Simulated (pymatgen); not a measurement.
# CaMn₆SiO₁₂ with part of its Mn replaced by Cu

CaMn₆SiO₁₂, tetragonal, space group I4₁/acd (No. 142), a = 9.450 Å and c = 18.840 Å. Kinematic patterns for neutrons of 1.225 Å, with 40 % of the Mn atoms replaced at random by Cu. Each pattern is scaled to its strongest line.

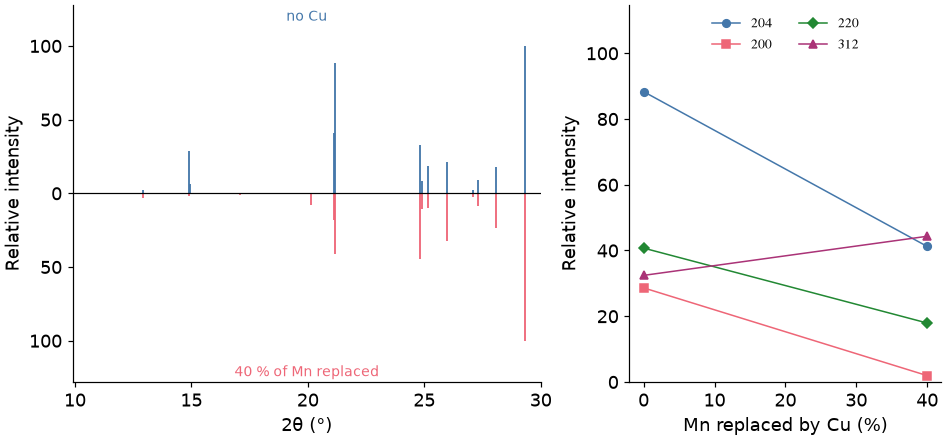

(204) at 21.16° changes most, from 88 % of the strongest line to 41 %. For neutrons Mn has a scattering length of −3.7 fm and Cu one of 7.7 fm, so the site's average goes to 0.8 fm. The cell was kept fixed, so the lines stay where they are; in a real solid solution the lattice constants would change too and shift them.

Values given without a source come from calculations.

Measured cost of the runs behind these results (pymatgen, neutron powder pattern, CaMn6SiO12): 2 runs, 1.2 s each, on 1 thread of Arm Neoverse V2, shared host.
